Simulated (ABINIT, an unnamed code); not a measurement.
# K2NaInF6 (Fm-3m): G0W0 with ABINIT, start to end, part 2 of 3

Wanted: ground state, empty states, screening and self-energy for K2NaInF6 (Fm-3m).

ABINIT 10.8.3; PBEsol and many-body steps on it, plane waves. Known limits of the many-body steps: not at the basis limit; no spin-orbit coupling; coarse k mesh.

So far. Step 2 (Ground state): The gap is direct, at Γ.

### Step 3. Bands along the symmetry lines

Level of this step: DFT, PBEsol, plane waves, norm-conserving pseudopotentials (ABINIT).

Levels along a band path, at the cheap level, show where the edges lie and whether the meshes to come will hold them.

Contents of run.abi:

```
acell 3*1.0 Angstrom
rprim 
  0.000000000000 4.365792000000 4.365792000000
  4.365792000000 0.000000000000 4.365792000000
  4.365792000000 4.365792000000 0.000000000000
ntypat 4
znucl 19 11 49 9
natom 10
typat 1 1 2 3 4 4 4 4 4 4
xred 
  0.750000000000 0.750000000000 0.750000000000
  0.250000000000 0.250000000000 0.250000000000
  0.500000000000 0.500000000000 0.500000000000
  0.000000000000 0.000000000000 0.000000000000
  0.759484000000 0.240516000000 0.240516000000
  0.240516000000 0.240516000000 0.759484000000
  0.240516000000 0.759484000000 0.759484000000
  0.240516000000 0.759484000000 0.240516000000
  0.759484000000 0.240516000000 0.759484000000
  0.759484000000 0.759484000000 0.240516000000
pp_dirpath "pseudos"
pseudos "K.upf, Na.upf, In.upf, F.upf"
ecut 38
iscf -2
irdden 1
kptopt 0
nkpt 26
kpt 
  0.00000000 0.00000000 0.00000000
  0.12500000 0.00000000 0.12500000
  0.25000000 0.00000000 0.25000000
  0.37500000 0.00000000 0.37500000
  0.50000000 0.00000000 0.50000000
  0.53125000 0.06250000 0.53125000
  0.56250000 0.12500000 0.56250000
  0.59375000 0.18750000 0.59375000
  0.62500000 0.25000000 0.62500000
  0.37500000 0.37500000 0.75000000
  0.28125000 0.28125000 0.56250000
  0.18750000 0.18750000 0.37500000
  0.09375000 0.09375000 0.18750000
  0.00000000 0.00000000 0.00000000
  0.12500000 0.12500000 0.12500000
  0.25000000 0.25000000 0.25000000
  0.37500000 0.37500000 0.37500000
  0.50000000 0.50000000 0.50000000
  0.50000000 0.43750000 0.56250000
  0.50000000 0.37500000 0.62500000
  0.50000000 0.31250000 0.68750000
  0.50000000 0.25000000 0.75000000
  0.50000000 0.18750000 0.68750000
  0.50000000 0.12500000 0.62500000
  0.50000000 0.06250000 0.56250000
  0.50000000 0.00000000 0.50000000
istwfk *1
nband 52
nbdbuf 2
tolwfr 1e-08
nstep 40
prtwf 0
prtvol 0
indata_prefix "in"
outdata_prefix "out"
tmpdata_prefix "tmp"
```

On the command line:

```sh
$ OMP_NUM_THREADS=1 mpirun -n 8 abinit run.abi > log
```

Numbers of over 12 decimals in the logs are rounded to 6 here.

Log:

```text
.Version 10.8.3 of ABINIT. v10.8.2 released Aug 2026.

 Symmetries : space group Fm -3 m (#225); Bravais cF (face-center cubic)
[... echo of the input left out ...]
== DATASET  1 ==================================================================
-   mpi_nproc: 8, omp_nthreads: 1 (-1 if OMP is not activated)

--- !DatasetInfo
iteration_state: {dtset: 1, }
dimensions: {natom: 10, nkpt: 26, mband: 52, nsppol: 1, nspinor: 1, nspden: 1, mpw: 12627, }
cutoff_energies: {ecut:  38.0, pawecutdg:  -1.0, }
electrons: {nelect:   9.00000000E+01, charge:   0.00000000E+00, occopt:   1.00000000E+00, tsmear:   1.00000000E-02, }

 Real(R)+Recip(G) space primitive vectors, cartesian coordinates (Bohr,Bohr^-1):
 R(1)=  0.0000000  8.2501512  8.2501512  G(1)= -0.0606049  0.0606049  0.0606049
 R(2)=  8.2501512  0.0000000  8.2501512  G(2)=  0.0606049 -0.0606049  0.0606049
 R(3)=  8.2501512  8.2501512  0.0000000  G(3)=  0.0606049  0.0606049 -0.0606049
 Unit cell volume ucvol=  1.1230930E+03 bohr^3
 Angles (23,13,12)=  6.00000000E+01  6.00000000E+01  6.00000000E+01 degrees

 getcut: wavevector=  0.0000  0.0000  0.0000  ngfft=  72  72  72
         ecut(hartree)=     38.000   => boxcut(ratio)=   2.22382

 getcut : COMMENT -
  Note that boxcut > 2.2 ; recall that boxcut=Gcut(box)/Gcut(sphere) = 2
  is sufficient for exact treatment of convolution.
  Such a large boxcut is a waste : you could raise ecut
  e.g. ecut=   46.980858 Hartrees makes boxcut=2

--- Pseudopotential description ------------------------------------------------
- K Generated using ONCVPSP code by D. R. Hamann
- 19.00000   9.00000  180301                  znucl, zion, pspdat
12 -116133 2 -1 2250                          pspcod,pspxc,lmax,lloc,mmax
     nproj     2     2     2
  pspatm : epsatm=    8.32504554
         --- l  ekb(1:nproj) -->
             0   10.921326    0.816676
             1    4.431000    0.560368
             2   -3.384038   -1.043186
 pspatm: atomic psp has been read  and splines computed

- Na Generated using ONCVPSP code by D. R. Hamann
- 11.00000   9.00000  180301                  znucl, zion, pspdat
12 -116133 1 -1 2016                          pspcod,pspxc,lmax,lloc,mmax
     nproj     2     2     0
  pspatm : epsatm=    9.32918808
         --- l  ekb(1:nproj) -->
[...]
pspatm: atomic psp has been read  and splines computed

- In Generated using ONCVPSP code by D. R. Hamann
- 49.00000  21.00000  180301                  znucl, zion, pspdat
12 -116133 2 -1 1940                          pspcod,pspxc,lmax,lloc,mmax
     nproj     2     2     2
  pspatm : epsatm=   33.81349078
         --- l  ekb(1:nproj) -->
[...]
pspatm: atomic psp has been read  and splines computed

- F Generated using ONCVPSP code by D. R. Hamann
-  9.00000   7.00000  180301                  znucl, zion, pspdat
12 -116133 2 -1 832                           pspcod,pspxc,lmax,lloc,mmax
[...]
Non-SCF case, kpt   26 (  0.50000  0.00000  0.50000), residuals and eigenvalues=
[...]
-4.9508E-02 -4.9508E-02 -4.6454E-02 -4.1384E-02 -4.1384E-02 -4.1287E-02
 -4.1287E-02 -3.2759E-02 -2.5873E-02  2.1875E-01  2.8660E-01  3.3967E-01
[...]
--- !ResultsGS
iteration_state: {dtset: 1, }
comment   : Summary of ground state results
lattice_vectors:
- [  0.0000000,   8.2501512,   8.2501512, ]
- [  8.2501512,   0.0000000,   8.2501512, ]
- [  8.2501512,   8.2501512,   0.0000000, ]
lattice_lengths: [  11.66748,   11.66748,   11.66748, ]
lattice_angles: [ 60.000,  60.000,  60.000, ] # degrees, (23, 13, 12)
lattice_volume:   1.1230930E+03
convergence: {deltae:  0.000E+00, res2:  0.000E+00, residm:  9.978E-09, diffor:  0.000E+00, }
etotal    :  -4.52751654E+02
entropy   :   0.00000000E+00
fermie    :  -2.54798510E-02
cartesian_stress_tensor: null
pressure_GPa: null
xred      :
- [  7.5000E-01,   7.5000E-01,   7.5000E-01,  K]
- [  2.5000E-01,   2.5000E-01,   2.5000E-01,  K]
- [  5.0000E-01,   5.0000E-01,   5.0000E-01, Na]
- [  0.0000E+00,   0.0000E+00,   0.0000E+00, In]
- [  7.5948E-01,   2.4052E-01,   2.4052E-01,  F]
- [  2.4052E-01,   2.4052E-01,   7.5948E-01,  F]
- [  2.4052E-01,   7.5948E-01,   7.5948E-01,  F]
- [  2.4052E-01,   7.5948E-01,   2.4052E-01,  F]
- [  7.5948E-01,   2.4052E-01,   7.5948E-01,  F]
- [  7.5948E-01,   7.5948E-01,   2.4052E-01,  F]
cartesian_forces: null
force_length_stats: {min: null, max: null, mean: null, }

 Integrated electronic density in atomic spheres:
 ------------------------------------------------
 Atom  Sphere_radius  Integrated_density
[...]
================================================================================

 ----iterations are completed or convergence reached----

 Mean square residual over all n,k,spin=   58.405E-10; max=  99.785E-10
 reduced coordinates (array xred) for   10 atoms
[...]
0.759484000000      0.240516000000      0.759484000000
       0.759484000000      0.759484000000      0.240516000000

 cartesian coordinates (angstrom) at end:
[...]
length scales=  1.889726125908  1.889726125908  1.889726125908 bohr
              =  1.000000000000  1.000000000000  1.000000000000 angstroms
 prteigrs : about to open file out_EIG
 Eigenvalues (hartree) for nkpt=  26  k points:
 kpt#   1, nband= 52, wtk=  1.00000, kpt=  0.0000  0.0000  0.0000 (reduced coord)
[...]
kpt#   2, nband= 52, wtk=  1.00000, kpt=  0.1250  0.0000  0.1250 (reduced coord)
[...]
kpt#   3, nband= 52, wtk=  1.00000, kpt=  0.2500  0.0000  0.2500 (reduced coord)
[...]
kpt#  25, nband= 52, wtk=  1.00000, kpt=  0.5000  0.0625  0.5625 (reduced coord)
[...]
0.33988    0.35525    0.35729    0.36174
 kpt#  26, nband= 52, wtk=  1.00000, kpt=  0.5000  0.0000  0.5000 (reduced coord)
[...]
-0.06002   -0.05472   -0.04961   -0.04961   -0.04951   -0.04951   -0.04645   -0.04138
  -0.04138   -0.04129   -0.04129   -0.03276   -0.02587    0.21875    0.28660    0.33967
   0.35101    0.35101    0.35221    0.35636

== END DATASET(S) ==============================================================
================================================================================

 -outvars: echo values of variables after computation  --------
            nband          52
             nkpt          26
          spgroup         225
 [... the other variables as echoed above ...]

 Calculation completed.
```

This step gave:

```yaml
gap: 5.132 eV
k_of_the_valence_top: 0, 0, 0
k_of_the_conduction_bottom: 0, 0, 0
least_direct_gap: 5.132 eV
```

The gap is 5.132 eV, as in the run before at this level.

The electronic bands at the labelled points (eV, zero at the top of the highest filled band):

| point | band 42 | band 43 | band 44 | band 45 | band 46 | band 47 | band 48 | band 49 |
| --- | --- | --- | --- | --- | --- | --- | --- | --- |
| Γ | -0.19 | 0.00 | 0.00 | 0.00 | 5.13 | 9.37 | 9.37 | 9.37 |
| X | -0.43 | -0.43 | -0.20 | -0.01 | 6.65 | 8.49 | 9.94 | 10.24 |
| U | -0.37 | -0.29 | -0.21 | -0.07 | 6.66 | 8.76 | 9.10 | 10.17 |
| jump to K | -0.37 | -0.29 | -0.21 | -0.07 | 6.66 | 8.76 | 9.10 | 10.17 |
| Γ | -0.19 | 0.00 | 0.00 | 0.00 | 5.13 | 9.37 | 9.37 | 9.37 |
| L | -0.30 | -0.15 | -0.07 | -0.07 | 6.38 | 8.19 | 10.06 | 10.06 |
| W | -0.44 | -0.19 | -0.16 | -0.16 | 6.69 | 9.03 | 9.03 | 9.54 |
| X | -0.43 | -0.43 | -0.20 | -0.01 | 6.65 | 8.49 | 9.94 | 10.24 |

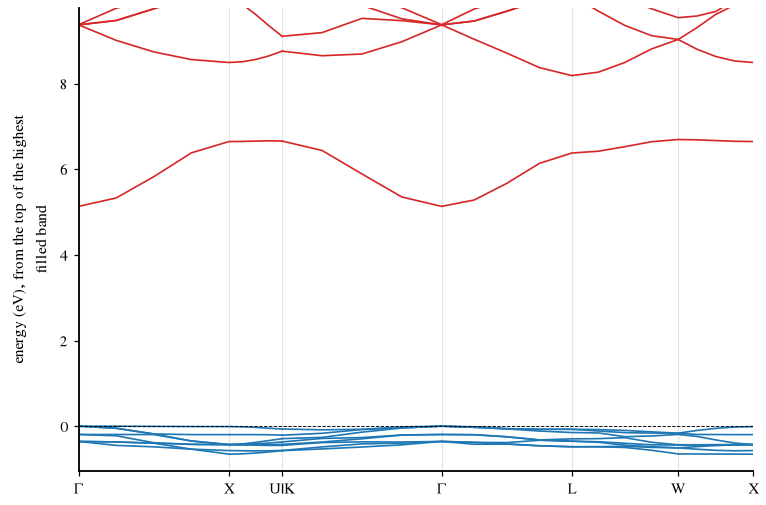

Electronic bands along the path; lines of filled and empty bands in two colours.

### Step 4. Empty states on the mesh, 2×2×2 mesh, 473 bands

The sums over transitions need many empty states on a uniform mesh; this step solves for them.

Contents of run.abi:

```
acell 3*1.0 Angstrom
rprim 
  0.000000000000 4.365792000000 4.365792000000
  4.365792000000 0.000000000000 4.365792000000
  4.365792000000 4.365792000000 0.000000000000
ntypat 4
znucl 19 11 49 9
natom 10
typat 1 1 2 3 4 4 4 4 4 4
xred 
  0.750000000000 0.750000000000 0.750000000000
  0.250000000000 0.250000000000 0.250000000000
  0.500000000000 0.500000000000 0.500000000000
  0.000000000000 0.000000000000 0.000000000000
  0.759484000000 0.240516000000 0.240516000000
  0.240516000000 0.240516000000 0.759484000000
  0.240516000000 0.759484000000 0.759484000000
  0.240516000000 0.759484000000 0.240516000000
  0.759484000000 0.240516000000 0.759484000000
  0.759484000000 0.759484000000 0.240516000000
pp_dirpath "pseudos"
pseudos "K.upf, Na.upf, In.upf, F.upf"
ecut 38
ngkpt 2 2 2
nshiftk 1
shiftk 0 0 0
kptopt 1
chksymbreak 0
iscf -2
irdden 1
istwfk *1
nband 473
nbdbuf 42
tolwfr 1e-09
nstep 60
prtvol 0
indata_prefix "in"
outdata_prefix "out"
tmpdata_prefix "tmp"
```

On the command line:

```sh
$ OMP_NUM_THREADS=2 mpirun -n 3 abinit run.abi > log
```

Log:

```text
.Version 10.8.3 of ABINIT. v10.8.2 released Aug 2026.

 Symmetries : space group Fm -3 m (#225); Bravais cF (face-center cubic)
[... echo of the input left out ...]
== DATASET  1 ==================================================================
-   mpi_nproc: 3, omp_nthreads: 2 (-1 if OMP is not activated)

--- !DatasetInfo
iteration_state: {dtset: 1, }
dimensions: {natom: 10, nkpt: 3, mband: 473, nsppol: 1, nspinor: 1, nspden: 1, mpw: 12627, }
cutoff_energies: {ecut:  38.0, pawecutdg:  -1.0, }
electrons: {nelect:   9.00000000E+01, charge:   0.00000000E+00, occopt:   1.00000000E+00, tsmear:   1.00000000E-02, }

 Real(R)+Recip(G) space primitive vectors, cartesian coordinates (Bohr,Bohr^-1):
 R(1)=  0.0000000  8.2501512  8.2501512  G(1)= -0.0606049  0.0606049  0.0606049
 R(2)=  8.2501512  0.0000000  8.2501512  G(2)=  0.0606049 -0.0606049  0.0606049
 R(3)=  8.2501512  8.2501512  0.0000000  G(3)=  0.0606049  0.0606049 -0.0606049
 Unit cell volume ucvol=  1.1230930E+03 bohr^3
 Angles (23,13,12)=  6.00000000E+01  6.00000000E+01  6.00000000E+01 degrees

 getcut: wavevector=  0.0000  0.0000  0.0000  ngfft=  72  72  72
         ecut(hartree)=     38.000   => boxcut(ratio)=   2.22382

 getcut : COMMENT -
  Note that boxcut > 2.2 ; recall that boxcut=Gcut(box)/Gcut(sphere) = 2
  is sufficient for exact treatment of convolution.
  Such a large boxcut is a waste : you could raise ecut
  e.g. ecut=   46.980858 Hartrees makes boxcut=2

--- Pseudopotential description ------------------------------------------------
- K Generated using ONCVPSP code by D. R. Hamann
- 19.00000   9.00000  180301                  znucl, zion, pspdat
12 -116133 2 -1 2250                          pspcod,pspxc,lmax,lloc,mmax
     nproj     2     2     2
  pspatm : epsatm=    8.32504554
         --- l  ekb(1:nproj) -->
             0   10.921326    0.816676
             1    4.431000    0.560368
             2   -3.384038   -1.043186
 pspatm: atomic psp has been read  and splines computed

- Na Generated using ONCVPSP code by D. R. Hamann
- 11.00000   9.00000  180301                  znucl, zion, pspdat
12 -116133 1 -1 2016                          pspcod,pspxc,lmax,lloc,mmax
     nproj     2     2     0
  pspatm : epsatm=    9.32918808
         --- l  ekb(1:nproj) -->
[...]
pspatm: atomic psp has been read  and splines computed

- In Generated using ONCVPSP code by D. R. Hamann
- 49.00000  21.00000  180301                  znucl, zion, pspdat
12 -116133 2 -1 1940                          pspcod,pspxc,lmax,lloc,mmax
     nproj     2     2     2
  pspatm : epsatm=   33.81349078
         --- l  ekb(1:nproj) -->
[...]
pspatm: atomic psp has been read  and splines computed

- F Generated using ONCVPSP code by D. R. Hamann
-  9.00000   7.00000  180301                  znucl, zion, pspdat
12 -116133 2 -1 832                           pspcod,pspxc,lmax,lloc,mmax
[...]
-4.1119E+00 -2.5885E+00 -2.5885E+00 -2.5885E+00 -1.7284E+00 -9.8326E-01
 -9.8272E-01 -7.4258E-01 -7.3553E-01 -7.3553E-01 -7.3553E-01 -7.3139E-01
 -7.3139E-01 -6.9809E-01 -6.9809E-01 -6.9809E-01 -4.1154E-01 -4.1154E-01
[...]
3.7944E+00  3.7953E+00  3.7953E+00  3.8255E+00  3.8255E+00  3.8255E+00
  3.8306E+00  3.8306E+00  3.8307E+00  3.8320E+00  3.8320E+00  3.8537E+00
  3.8581E+00  3.8771E+00  3.8794E+00  3.8892E+00  3.8900E+00
 prteigrs : prtvol=0 or 1, do not print more k-points.

--- !ResultsGS
iteration_state: {dtset: 1, }
comment   : Summary of ground state results
lattice_vectors:
- [  0.0000000,   8.2501512,   8.2501512, ]
- [  8.2501512,   0.0000000,   8.2501512, ]
- [  8.2501512,   8.2501512,   0.0000000, ]
lattice_lengths: [  11.66748,   11.66748,   11.66748, ]
lattice_angles: [ 60.000,  60.000,  60.000, ] # degrees, (23, 13, 12)
lattice_volume:   1.1230930E+03
convergence: {deltae:  0.000E+00, res2:  0.000E+00, residm:  9.950E-10, diffor:  0.000E+00, }
etotal    :  -4.52751654E+02
entropy   :   0.00000000E+00
fermie    :  -2.54798510E-02
cartesian_stress_tensor: null
pressure_GPa: null
xred      :
- [  7.5000E-01,   7.5000E-01,   7.5000E-01,  K]
- [  2.5000E-01,   2.5000E-01,   2.5000E-01,  K]
- [  5.0000E-01,   5.0000E-01,   5.0000E-01, Na]
- [  0.0000E+00,   0.0000E+00,   0.0000E+00, In]
- [  7.5948E-01,   2.4052E-01,   2.4052E-01,  F]
- [  2.4052E-01,   2.4052E-01,   7.5948E-01,  F]
- [  2.4052E-01,   7.5948E-01,   7.5948E-01,  F]
- [  2.4052E-01,   7.5948E-01,   2.4052E-01,  F]
- [  7.5948E-01,   2.4052E-01,   7.5948E-01,  F]
- [  7.5948E-01,   7.5948E-01,   2.4052E-01,  F]
cartesian_forces: null
force_length_stats: {min: null, max: null, mean: null, }

 Integrated electronic density in atomic spheres:
 ------------------------------------------------
 Atom  Sphere_radius  Integrated_density
[...]
================================================================================

 ----iterations are completed or convergence reached----

 Mean square residual over all n,k,spin=   47.178E-11; max=  99.498E-11
 reduced coordinates (array xred) for   10 atoms
[...]
0.759484000000      0.240516000000      0.759484000000
       0.759484000000      0.759484000000      0.240516000000

 cartesian coordinates (angstrom) at end:
    1      6.548688     6.548688     6.548688
    2      2.182896     2.182896     2.182896
    3      4.365792     4.365792     4.365792
[...]
9      4.365792     6.631498     4.365792
   10      4.365792     4.365792     6.631498
 length scales=  1.889726125908  1.889726125908  1.889726125908 bohr
              =  1.000000000000  1.000000000000  1.000000000000 angstroms
 prteigrs : about to open file out_EIG
 Eigenvalues (hartree) for nkpt=   3  k points:
 kpt#   1, nband=473, wtk=  0.12500, kpt=  0.0000  0.0000  0.0000 (reduced coord)
[...]
3.79438    3.79533    3.79533    3.82546    3.82546    3.82550    3.83061    3.83062
   3.83071    3.83195    3.83201    3.85368    3.85812    3.87712    3.87945    3.88919
   3.89002
 prteigrs : prtvol=0 or 1, do not print more k-points.

== END DATASET(S) ==============================================================
================================================================================

 -outvars: echo values of variables after computation  --------
            nband         473
             nkpt           3
          spgroup         225
 [... the other variables as echoed above ...]

 Calculation completed.
```

Numbers from this step:

- gap: 5.132 eV
- k of the valence top: 0, 0, 0
- k of the conduction bottom: 0, 0, 0
- least direct gap: 5.132 eV
- k points computed: 3
- lowest point of the top converged band, above the valence top: 98.7248 eV

On this mesh the gap is 5.132 eV.

### Step 5. Screening, 2×2×2 mesh, 431 bands, screening to 217.7 eV

The RPA dielectric matrix is built and inverted for each q.

This step: RPA screening on PBEsol, plane waves, norm-conserving pseudopotentials.

Edit run.abi of step 4 so:

```diff
@@ -28,10 +28,11 @@
 chksymbreak 0
-iscf -2
-irdden 1
 istwfk *1
-nband 473
-nbdbuf 42
-tolwfr 1e-09
-nstep 60
-prtvol 0
+occopt 1
+irdwfk 1
+optdriver 3
+nband 431
+ecuteps 8
+inclvkb 2
+awtr 1
+symchi 1
 indata_prefix "in"
```

On the command line:

```sh
$ OMP_NUM_THREADS=1 mpirun -n 8 abinit run.abi > log
```

Log:

```text
.Version 10.8.3 of ABINIT. v10.8.2 released Aug 2026.

 Symmetries : space group Fm -3 m (#225); Bravais cF (face-center cubic)
[... echo of the input left out ...]
== DATASET  1 ==================================================================
-   mpi_nproc: 8, omp_nthreads: 1 (-1 if OMP is not activated)

--- !DatasetInfo
iteration_state: {dtset: 1, }
dimensions: {natom: 10, nkpt: 3, mband: 431, nsppol: 1, nspinor: 1, nspden: 1, mpw: 12627, }
cutoff_energies: {ecut:  38.0, pawecutdg:  -1.0, }
electrons: {nelect:   9.00000000E+01, charge:   0.00000000E+00, occopt:   1.00000000E+00, tsmear:   1.00000000E-02, }

 SCREENING: Calculation of the susceptibility and dielectric matrices

 Based on a program developped by R.W. Godby, V. Olevano, G. Onida, and L. Reining.
 Incorporated in ABINIT by V. Olevano, G.-M. Rignanese, and M. Torrent.
.Using double precision arithmetic ; gwpc =  8

[... cell and pseudopotentials left out ...]
--------------------------------------------------------------------------------

 ==== K-mesh for the wavefunctions ====
 Number of points in the irreducible wedge :     3
[... list of points left out ...]
 Together with 48 symmetry operations and time-reversal symmetry
 yields     8 points in the full Brillouin Zone.

 ==== Q-mesh for the screening function ====
 Number of points in the irreducible wedge :     3
[... list of points left out ...]
 Together with 48 symmetry operations and time-reversal symmetry
 yields     8 points in the full Brillouin Zone.

 setmesh: FFT mesh size selected  =    48x   48x   48
          total number of points  =       110592

 vcoul_init : cutoff-mode = AUXILIARY_FUNCTION
 q-points for optical limit:   1
     1)      0.000010    0.000020    0.000030

- screening: taking advantage of time-reversal symmetry
- Maximum band index for partially occupied states nbvw = 45
- Remaining bands to be divided among processors   nbcw = 386
- Number of bands treated by each node ~48

 Number of electrons calculated from density =   90.0000; Expected =   90.0000
 average of density, n =  0.080136
 r_s =    1.4389
 omega_plasma =   27.3067 [eV]

 calculating chi0 at frequencies [eV] :
  1    0.000000E+00    0.000000E+00
  2    0.000000E+00    2.730669E+01

--------------------------------------------------------------------------------
  q-point number  1        q = ( 0.000000, 0.000000, 0.000000) [r.l.u.]
--------------------------------------------------------------------------------
[... chi0 elements left out ...]
 For q-point:  0.000010 0.000020 0.000030
  dielectric constant =   1.9870
  dielectric constant without local fields =   2.1939

  Average fulfillment of the sum rule on Im[epsilon] for q-point    1 :     65.73  [%]
[... wings left out ...]
  q-point number  2        q = ( 0.500000, 0.000000, 0.000000) [r.l.u.]
--------------------------------------------------------------------------------
[... chi0 elements left out ...]
  Average fulfillment of the sum rule on Im[epsilon] for q-point    2 :     69.20  [%]

 [... 1 further q-points ...]
```

This step gave:

* ε∞ with local fields, on this mesh, along the program's q direction: 1.987
* the same without local fields: 2.194
* plasma frequency: 27.31 eV
* plane waves in the screening matrix: 1243

Local fields lower ε∞ by 9 %. On a Γ-centred mesh this coarse the value itself is usually too large, while a short band sum pulls it down.

(Part 2 of 3 ends here.)

[Paths, hosts, dates, memory and timing lines, banners, echoed tables and standing remarks are left out of the program output.]

[Logs are printed without paths, hosts, clocks, repeated set-up lines and the standing remarks that a program may print on its own settings, such as how far it seeks lower states.]

[Runs of the session that timed out or met a known fault of the program may be left out.]

[Hosts, paths, dates, database ids (printed as entryN), source tags and the programs' standing remarks are cut or masked in the printed files.]

[G0W0 gaps are taken among the corrected bands and points alone; a level outside them can change the order at an edge.]

[Where the unnamed code stands beside ABINIT at settings called matched, ABINIT's density can come from a denser mesh and the files from another edition; pairs whose starting gaps differed by over 0.03 eV were left out, so agreement reads better than it is.]
